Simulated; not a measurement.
# hypothetical Gd2Te2As: which magnetic order is lowest

Aim: find out whether hypothetical Gd2Te2As carries moments, and which collinear order costs least.

Calculated with an electronic-structure code; PBE with U = 7.8 eV on Gd f; plane-wave spin-polarised DFT, collinear, default PAW files, relaxation of atoms and cell.

### 1. Starting point

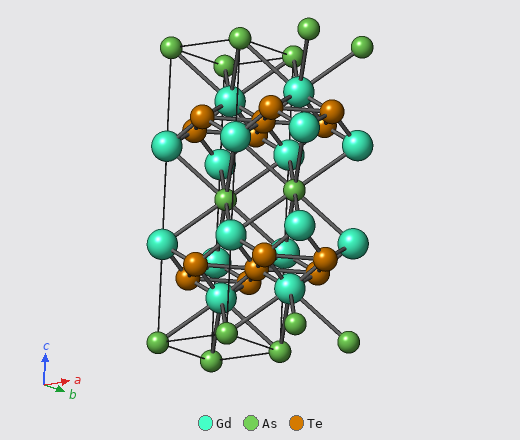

The cell as given, from a free direction (gadolinium teal, arsenic green, tellurium orange). 2×1×1 cells are drawn. This picture shows the conventional cell, with its axes. Some periodic images of atoms are drawn too.

### 2. Coarse relaxation

Lattice and positions are set free, within the symmetry that the program keeps.

Input file input.yaml:

```yaml
crystal:
  lattice:
    - [-2.02717, 2.02717, 7.063141]
    - [2.02717, -2.02717, 7.063141]
    - [2.02717, 2.02717, -7.063141]
  atoms:
    - { symbol: Gd, position: [0.66636983, 0.66636983, 0.0], spin: 7.0 }
    - { symbol: Gd, position: [0.33363017, 0.33363017, 0.0], spin: 7.0 }
    - { symbol: As, position: [0.0, 0.0, 0.0] }
    - { symbol: Te, position: [0.75, 0.25, 0.5] }
    - { symbol: Te, position: [0.25, 0.75, 0.5] }
magnetization:
  spin_polarized: true
kpoints:
  mp_grid: { grid: [8, 8, 8] }
hamiltonian:
  xc: pbe
  hubbard: { sites: [{ species: Gd, l: f, u_eff: 7.8 }] }
scf:
  occupations: { method: fermi_dirac, width: 0.1 }
  lower_state_search: "off"
relax:
  adjacent_minimum: "off"
  f_tol: 0.05
  max_steps: 40
  cell: { stress_tol: 0.5 }
```

Command:

```bash
$ dft run input.yaml --threads 2 --pin off --max-ram 5120MiB --backend cpu --events-out ev --progress --plain --runs-dir out
```

Numbers of over 12 decimals in the logs are rounded to 6 here.

The log of the run:

```text
basis.fft_grid_basis auto: the FFT boxes are laid along the combinations [[1, 0, 1], [0, 1, 1], [0, 0, 1]] of the cell's own vectors, 4.054, 4.054 and 7.623 Å long. The dense box has 30×30×54 points. Along the cell's own vectors, as sized, it would have 54×54×54, 3.24 times as many. Of the 16 symmetry operations that the crystal satisfies within crystal.symmetry.tolerance (time reversal apart; of a slab, those that k [...]
Gd: projections on atomic orbitals take those of the free atom [Kr 4d10] 4f7 5s2 5p6 5d1 6s2, of charge +0.00 (hamiltonian.pseudopotentials.projection_atoms); the dataset's partial waves leave at most 2.5e-4 of an orbital's norm unspanned inside its sphere
As: projections on atomic orbitals take those of the free atom [Ar] 3d10 4s2 4p3, of charge +0.00 (hamiltonian.pseudopotentials.projection_atoms); the dataset's partial waves leave at most 1.7e-6 of an orbital's norm unspanned inside its sphere
Te: projections on atomic orbitals take those of the free atom [Kr] 4d10 5s2 5p4, of charge +0.00 (hamiltonian.pseudopotentials.projection_atoms); the dataset's partial waves leave at most 7.8e-6 of an orbital's norm unspanned inside its sphere
Engine: dft, aarch64-unknown-linux-gnu
Pseudopotentials: kind: paw
Pseudopotential: Gd, paw, valence charge 18, recommended cutoff 420 eV (normal), Gd.paw
Pseudopotential: As, paw, valence charge 15, recommended cutoff 420 eV (normal), As.paw
Pseudopotential: Te, paw, valence charge 16, recommended cutoff 420 eV (normal), Te.paw
Functional definition: PBE
  parameter kappa = 0.804
  parameter beta = 0.066725
  exchange = pbe_x(kappa = kappa, mu = beta*pi^2/3)
  correlation = pbe_c(beta = beta)
Crystal: 5 atoms, lattice volume = 116.102 Å³
Basis set: ecut = 420 eV, 2283 PW (Γ), FFT grids on a1+a3, a2+a3, a3, exchange–correlation on 60×60×108 points (8 copies of the dense FFT grid, shifted against one another)
Bands: 59, of which v1, the nominal top of the filled ones, is band 42 counted from 1 (41 counted from 0)
Symmetry: 16 space group operations
Space group: I4/mmm (ITA 139), of the structure as read, at distance tolerance 4.9e-5 Å
Magnetic group: BNS 139.531 (UNI 1191), of the structure as read, at distance tolerance 4.9e-5 Å
k-points: 59 of 512
Non-local potential: Gd, projectors of the file, l = 0: 3, l = 1: 2, l = 2: 2, l = 3: 3
Non-local potential: As, projectors of the file, l = 0: 2, l = 1: 2, l = 2: 3, l = 3: 1
Non-local potential: Te, projectors of the file, l = 0: 2, l = 1: 2, l = 2: 2, l = 3: 2
PAW form: soft (Blöchl's): semilocal exchange-correlation on the pseudo side does not see the compensation charge
PAW one-centre angular grid: Gd, 590 points (default); XC on 64 Gauss nodes
PAW one-centre angular grid: As, 590 points (default); XC on 64 Gauss nodes
PAW one-centre angular grid: Te, 590 points (default); XC on 64 Gauss nodes
Initial density: superposition of atomic densities (chi_scale 0.1, normalization cell, long waves kept (reshape's long-wave potential 0.10 eV rms))
Starting moments: Σ|m| = 14 μB on 2 of 5 sites
Initial wavefunctions: pseudopotential atomic-orbital guess
Functional: x = pbe(κ = 0.804, μ = 0.219515), c = pbe(β = 0.066725)
SCF iter   1: F=—  HF=-37465.898786 eV  |F-HF|=—  |Δ(HF+E_count)|=         —  Δρ=2.16e-1 (↑1.86e-1 ↓2.16e-1)  dr2=7.24e1  dr2_m=4.01e1  M=17.262 μB ∫|m|=17.314 μB  β_m=1.00  ethr=3.10e-3  ⟨swp⟩=7.0  Hψ=29915  notcnv=0  defer=22
preconditioner: auto → Kerker (q_TF=auto, 2.580 Å⁻¹)  [metal: Δε(μ)=0.003 eV  Ē_g=10.056 eV  σ=0.100 eV  W_gap=0.01  n_scr=32 (ndim 8)  ℏωp=21.0 eV  f_vac=0.000  D(μ)=4.10/eV (n_scr^D=32)]
spin=Collinear: Kerker preconditioning applied to the charge; magnetization (m = ρ↑ − ρ↓) channel mixes plain (no charge-response kernel on spin).
[...]
relax step   6: F+E_penalty+E_count = -37483.62537706 eV  Δ(F+E_penalty+E_count) = -3.066e-1 eV  max|allowed force component| = 5.866e-2 eV/Å  Δτ_max = 0.1307 Å  P = +1.624 GPa  Ω = 142.470 Å³  energy of the carried Pulay correction = -9.989e-3 eV  (9 SCF iters, dr2 threshold 5.00e-7 eV, accepted)
[...]
relax step   8: F+E_penalty+E_count = -37483.65322732 eV  Δ(F+E_penalty+E_count) = -1.353e-3 eV  max|allowed force component| = 9.259e-3 eV/Å  Δτ_max = 0.0045 Å  P = +0.131 GPa  Ω = 145.855 Å³  energy of the carried Pulay correction = -1.113e-2 eV  (7 SCF iters, dr2 threshold 3.63e-7 eV, accepted)
[...]
relax step   9: F+E_penalty+E_count = -37483.67772951 eV  Δ(F+E_penalty+E_count) = -2.450e-2 eV  max|allowed force component| = 1.006e-2 eV/Å  Δτ_max = 0.0000 Å  P = +0.445 GPa  Ω = 145.855 Å³  stress off target by 4.73e-1 GPa  SCF on the basis re-selected at this cell (its energy is not comparable with the rows above)  (8 SCF iters)
basis re-selected at this cell: Δ(F+E_penalty+E_count) = -2.450e-2 eV, ΔP = +0.314 GPa vs the last step (what re-selecting the basis moved, of the pressure what is left beyond the Pulay correction that the steps carried, after the strain that the cell walked since its last selection, with what the two solves' SCF thresholds leave and, on support functions, any second-order correction that the steps lacked; it is no measure of the basis error at this ecutwfc). The dense FFT grid was sized anew with the basis: this SCF ran on 30×30×60 points, the steps before it on 30×30×54, so part of this shift can come from that change (see relax.cell in the input reference). [rest of the remark cut]
SCF converged after 8 iterations
Magnetization: 14.7699 μB (48.8849 up, 34.1151 down)
Absolute magnetization: 15.3035 μB (∫|ρ↑−ρ↓|, with the PAW one-centre terms)
Spin contamination: 0.0879 ħ² per cell (⟨S²⟩ above its minimum at these occupations)
Per-site moments (μB) at R_I (Å): [(7.286377, 1.305309), (7.286377, 1.305309), (-0.152288, 1.421539), (-0.043122, 1.260704), (-0.043122, 1.260704)]
Free energy (F): -37483.677730 eV
Harris-Foulkes:  -37483.677730 eV  (|F-HF|=6.18e-10)
Internal energy: -37483.623090 eV  (E = F + TS)
E sigma→0 (E₀):  -37483.650410 eV
Entropy (-TS):   -0.054639 eV (-10.928 meV/atom)
Fermi energy:    11.997106 eV
--- Per-component energies (eV) ---
  E_band       = -825.441405
  E_kinetic    = 1274.315647
  E_local      = -8335.291364  (includes V_loc(G=0)·N_el)
  E_nonlocal   = -720.841658
  E_hartree    = 4269.423662
  E_xc         = -797.583365
  E_vxc        = -797.698910  (∫ρ·V_xc dr)
  E_hubbard    = 0.136718  (on-site DFT+U / exact-exchange correction)
  E_vhub       = -54.424736  (the Hubbard potential's part of the band-sum identity)
  E_paw        = -24054.874985  (= ΣΔE_a)
  E_vpaw       = -730.348601  (= ΣTr[D̂ρ^β])
  E_aug_tail   = -0.000365  (compensation charges beyond the density's cutoff)
  E_ewald      = -9118.907380
  E_smearing   = -0.054639  (= −TS)
  E_closure    = -0.000000  (closes the sum)
  Σ components = -37483.677730   (vs F -37483.677730, Δ=0.00e0)
--- Forces (eV/Å), atoms counted from 1 ---
  atom   1  Gd     0.00000000     0.00000000    -0.01006163
  atom   2  Gd     0.00000000     0.00000000     0.01006163
  atom   3  As    -0.00000000     0.00000000     0.00000000
  atom   4  Te     0.00000000    -0.00000000     0.00000000
  atom   5  Te     0.00000000    -0.00000000     0.00000000
  max |Σ_I F_I| component: 2.82e-18 eV/Å
--- Stress (GPa, compression-positive) ---
        0.430792       0.000000       0.000000
        0.000000       0.430792       0.000000
        0.000000       0.000000       0.472739
  P = ⅓ Tr σ = 0.4448 GPa (4.448 kbar)
Occupation matrices written to <dir>
--- Relaxed structure (8 steps of the walk, 8 accepted, 1 SCFs on fresh bases) ---
  F+E_penalty+E_count = -37483.67772951 eV   max|allowed force component| = 1.006e-2 eV/Å   (the final SCF, on the basis selected at the relaxed cell)
  cell:  # Å, volume = 145.8550 Å³
    - [-2.161096, 2.161096, 7.807520]
    - [2.161096, -2.161096, 7.807520]
    - [2.161096, 2.161096, -7.807520]
  atoms:
    - { symbol: Gd, position: [0.601970, 0.601970, 0] }
    - { symbol: Gd, position: [0.398030, 0.398030, 0] }
    - { symbol: As, position: [-1.1788909048663582e-18, -1.1788909048663584e-18, 0] }
    - { symbol: Te, position: [0.75, 0.250000, 0.5] }
    - { symbol: Te, position: [0.250000, 0.75, 0.5] }
```

Elapsed: 4.2 min, on 2 threads of Arm Neoverse V2, shared host; peak memory 1.2 GiB.

Relaxation path:

```
step  energy less that of the first step (eV)  largest force component (eV/Å)  pressure (GPa)  volume (Å³)
   1                                   0.0000                         19.5863           87.74       116.10
   2                                 -10.8032                         12.9858           49.88       125.86
   3                                 -16.7178                          8.4039           26.95       133.02
   4                                 -19.9589                          4.7169           12.65       137.99
   5                                 -21.4455                          1.8494            4.54       140.65
   6                                 -21.7521                          0.0587            1.62       142.47
   7                                 -21.7786                          0.0762            0.46       145.15
   8                                 -21.7799                          0.0093            0.13       145.85
  9*                                 -21.8044                          0.0101            0.44       145.85
```

Relaxation steps marked * repeat the geometry before them on a plane-wave basis chosen anew for their cell, so energy and pressure can jump there.

The run keeps the 16 symmetry operations that it works with, so distortions that break them were not tested.

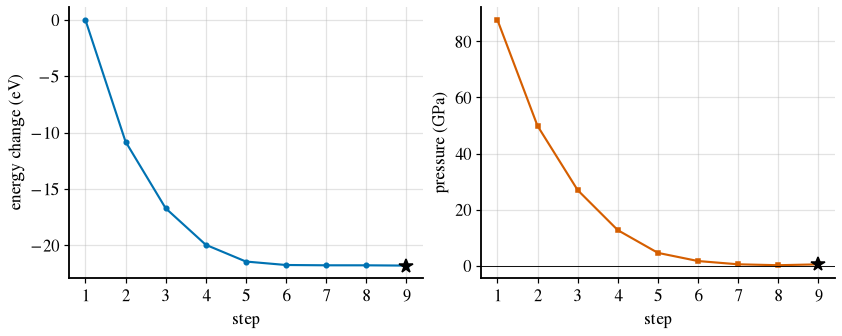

Energy and pressure along the relaxation. Stars mark steps on a basis chosen anew.

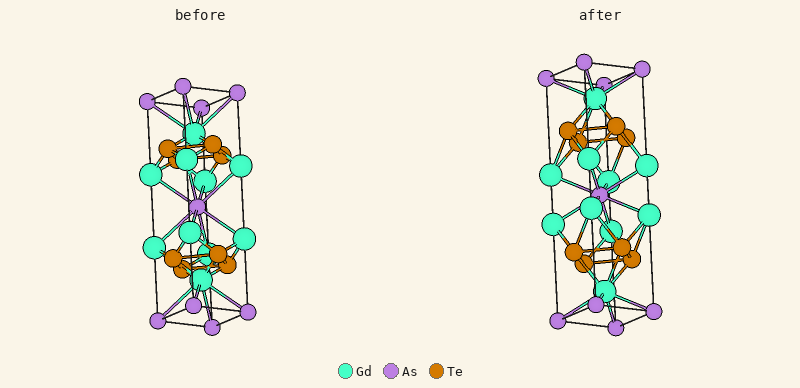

The structure before and after the relaxation, drawn at the same scale.

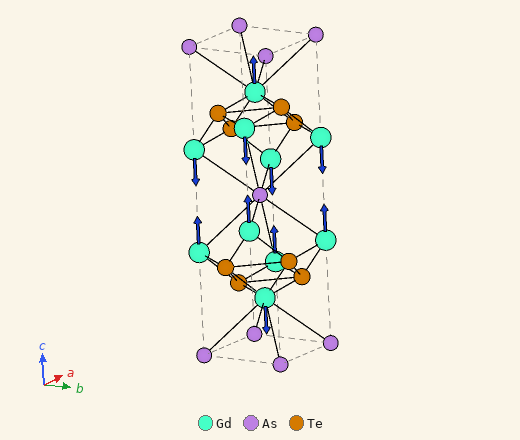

Displacements in the relaxation, exaggerated, measured against the changing cell; the longest in the cell stands for 1.01 Å. Some periodic images of atoms are drawn too.

```
conventional cell, symmetrised  before   after   change
                         a (Å)   4.054   4.322   +6.6 %
                         b (Å)   4.054   4.322   +6.6 %
                         c (Å)  14.126  15.615  +10.5 %
              volume (Å³/atom)   23.22   29.17  +25.6 %
```

The atoms that moved most (Å, as changes of fractional coordinates times the final cell):

```
atom     dx     dy      dz  length
 Gd1  0.000  0.000  -1.006   1.006
 Gd2  0.000  0.000   1.006   1.006
```

The relaxed structure:

```cif
data_structure
_symmetry_space_group_name_H-M 'P 1'
_symmetry_Int_Tables_number 1
_cell_length_a 8.3844
_cell_length_b 8.3844
_cell_length_c 8.3844
_cell_angle_alpha 150.127
_cell_angle_beta 150.127
_cell_angle_gamma 42.756
_cell_volume 145.85
loop_
_atom_site_label
_atom_site_type_symbol
_atom_site_fract_x
_atom_site_fract_y
_atom_site_fract_z
_atom_site_occupancy
Gd1 Gd 0.60197 0.60197 0.00000 1
Gd2 Gd 0.39803 0.39803 0.00000 1
As3 As 0.00000 0.00000 0.00000 1
Te4 Te 0.75000 0.25000 0.50000 1
Te5 Te 0.25000 0.75000 0.50000 1
```

The relaxation ends with a largest force component of 0.010 eV/Å and a pressure of 0.44 GPa.

### 3. Relaxing the structure

This relaxation starts from the cell in which the run before ended, with a plane-wave basis chosen for that cell.

input.yaml, the sections that differ from step 2:

```yaml
crystal:
  lattice:
    - [-2.16109606, 2.16109606, 7.80751964]
    - [2.16109606, -2.16109606, 7.80751964]
    - [2.16109606, 2.16109606, -7.80751964]
  atoms:
    - { symbol: Gd, position: [0.60197015, 0.60197015, 0.0], spin: 7.0 }
    - { symbol: Gd, position: [0.39802985, 0.39802985, 0.0], spin: 7.0 }
    - { symbol: As, position: [0.0, 0.0, 0.0] }
    - { symbol: Te, position: [0.75, 0.25, 0.5] }
    - { symbol: Te, position: [0.25, 0.75, 0.5] }
kpoints:
  mp_grid: { grid: [10, 10, 10] }
relax:
  adjacent_minimum: "off"
  f_tol: 0.01
  max_steps: 60
  cell: {}
# magnetization, hamiltonian, scf: as in step 2
```

The log of the run:

```text
[...]
Crystal: 5 atoms, lattice volume = 145.855 Å³
Basis set: ecut = 420 eV, 2835 PW (Γ), FFT grids on a1+a3, a2+a3, a3, exchange–correlation on 60×60×120 points (8 copies of the dense FFT grid, shifted against one another)
Bands: 59, of which v1, the nominal top of the filled ones, is band 42 counted from 1 (41 counted from 0)
Symmetry: 16 space group operations
[...]
k-points: 102 of 1000
[...]
Starting moments: Σ|m| = 14 μB on 2 of 5 sites
[...]
SCF iter   1: F=—  HF=-37478.915379 eV  |F-HF|=—  |Δ(HF+E_count)|=         —  Δρ=1.97e-1 (↑1.70e-1 ↓1.97e-1)  dr2=5.98e0  dr2_m=4.44e1  M=15.309 μB ∫|m|=16.155 μB  β_m=1.00  ethr=3.10e-3  ⟨swp⟩=6.2  Hψ=44488  notcnv=0
[...]
SCF iter  16: F=-37483.674361 eV  HF=-37483.674361 eV  |F-HF|=7.02e-9  |Δ(HF+E_count)|=   2.03e-8  Δρ=1.37e-6 (↑1.37e-6 ↓1.37e-6)  dr2=1.59e-8  dr2_m=1.43e-9  M=14.764 μB ∫|m|=15.304 μB  ethr=1.20e-10  ⟨swp⟩=4.1  Hψ=36067  notcnv=0
SCF 1 converged in 16 iterations: F = -37483.674361 eV  dr2 = 1.59e-8
[...]
relax step   1: F+E_penalty+E_count = -37483.67436128 eV  Δ(F+E_penalty+E_count) = +0.000e0 eV  max|allowed force component| = 8.280e-4 eV/Å  Δτ_max = 0.0000 Å  P = +0.422 GPa  Ω = 145.855 Å³  (16 SCF iters, dr2 threshold 1.00e-7 eV, accepted)
[...]
relax step   2: F+E_penalty+E_count = -37483.67522022 eV  Δ(F+E_penalty+E_count) = -8.589e-4 eV  max|allowed force component| = 1.677e-2 eV/Å  Δτ_max = 0.0005 Å  P = -0.191 GPa  Ω = 147.547 Å³  energy of the carried Pulay correction = -3.220e-4 eV  (7 SCF iters, dr2 threshold 5.00e-7 eV, accepted)
[...]
relax step   4: F+E_penalty+E_count = -37483.67590368 eV  Δ(F+E_penalty+E_count) = -2.287e-4 eV  max|allowed force component| = 3.301e-4 eV/Å  Δτ_max = 0.0000 Å  P = -0.000 GPa  Ω = 147.034 Å³  stress off target by 1.61e-2 GPa  SCF on the basis re-selected at this cell (its energy is not comparable with the rows above)  (7 SCF iters)
[...]
SCF converged after 7 iterations
Magnetization: 14.7678 μB (48.8839 up, 34.1161 down)
Absolute magnetization: 15.3122 μB (∫|ρ↑−ρ↓|, with the PAW one-centre terms)
[...]
Per-site moments (μB) at R_I (Å): [(7.287849, 1.308402), (7.287849, 1.308402), (-0.153762, 1.425619), (-0.045009, 1.263981), (-0.045009, 1.263981)]
Free energy (F): -37483.675904 eV
[...]
Internal energy: -37483.621708 eV  (E = F + TS)
E sigma→0 (E₀):  -37483.648806 eV
Entropy (-TS):   -0.054195 eV (-10.839 meV/atom)
Fermi energy:    11.860984 eV
[...]
--- Forces (eV/Å), atoms counted from 1 ---
  atom   1  Gd     0.00000000     0.00000000    -0.00033009
  atom   2  Gd    -0.00000000    -0.00000000     0.00033009
  atom   3  As     0.00000000     0.00000000     0.00000000
  atom   4  Te     0.00000000     0.00000000     0.00000000
  atom   5  Te     0.00000000    -0.00000000     0.00000000
  max |Σ_I F_I| component: 2.17e-19 eV/Å
--- Stress (GPa, compression-positive) ---
        0.007846      -0.000000       0.000000
       -0.000000       0.007846       0.000000
        0.000000      -0.000000      -0.016065
  P = ⅓ Tr σ = -0.0001 GPa (-0.001 kbar)
Occupation matrices written to <dir>
--- Relaxed structure (3 steps of the walk, 3 accepted, 1 SCFs on fresh bases) ---
[...]
cell:  # Å, volume = 147.0336 Å³
    - [-2.166713, 2.166713, 7.829857]
    - [2.166713, -2.166713, 7.829857]
    - [2.166713, 2.166713, -7.829857]
  atoms:
    - { symbol: Gd, position: [0.602072, 0.602072, 0] }
    - { symbol: Gd, position: [0.397928, 0.397928, 0] }
    - { symbol: As, position: [0, 0, 0] }
    - { symbol: Te, position: [0.75, 0.25, 0.5] }
    - { symbol: Te, position: [0.25, 0.75, 0.5] }
```

It took 3.4 min on 2 threads; peak memory 1.8 GiB.

The steps of the relaxation:

```
step  energy less that of the first step (eV)  largest force component (eV/Å)  pressure (GPa)  volume (Å³)
   1                                   0.0000                          0.0008            0.42       145.85
   2                                  -0.0009                          0.0168           -0.19       147.55
   3                                  -0.0013                          0.0003            0.00       147.03
  4*                                  -0.0015                          0.0003            0.00       147.03
```

Relaxation steps marked * repeat the geometry before them on a plane-wave basis chosen anew for their cell, so energy and pressure can jump there.

Forces are held to the 16 operations that the run works with; a distortion that breaks them can't arise in this run.

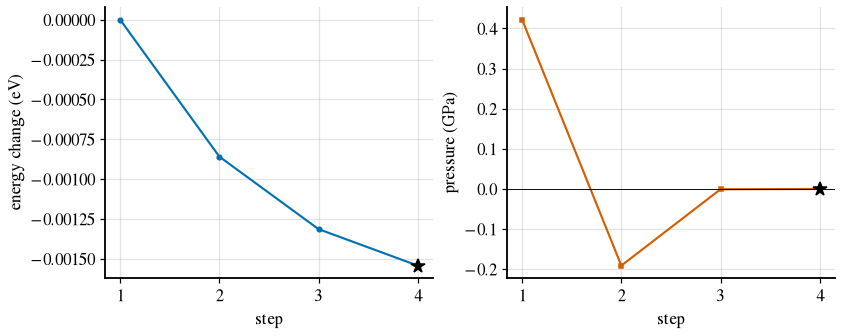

Energy and pressure along the relaxation. Stars mark steps on a basis chosen anew.

```
conventional cell, symmetrised  before   after  change
                         a (Å)   4.322   4.333  +0.3 %
                         b (Å)   4.322   4.333  +0.3 %
                         c (Å)  15.615  15.660  +0.3 %
              volume (Å³/atom)   29.17   29.41  +0.8 %
```

Final coordinates:

```xyz
5
Lattice="-2.1667 2.1667 7.8299 2.1667 -2.1667 7.8299 2.1667 2.1667 -7.8299" Properties=species:S:1:pos:R:3 pbc="T T T"
Gd    0.0000    0.0000    9.4283
Gd    0.0000    0.0000    6.2314
As    0.0000    0.0000    0.0000
Te    0.0000    2.1667    3.9149
Te    2.1667    0.0000    3.9149
```

The relaxation ends with a largest force component of 3.3e-4 eV/Å and a pressure of 0.00 GPa.

[end of part 1 of 2]

[Logs and program files are shortened in this print: banners, set-up blocks, solver, clock and traceback lines can be left out without a mark of their own.]

[Logs are printed without paths, hosts, clocks, repeated set-up lines and the standing remarks that a program may print on its own settings, such as how far it seeks lower states.]

[Hosts, paths, dates, database ids (printed as entryN), source tags and the programs' standing remarks are cut or masked in the printed files.]

[Where a cell is said to come from a database of computed structures, the database is the Materials Project.]
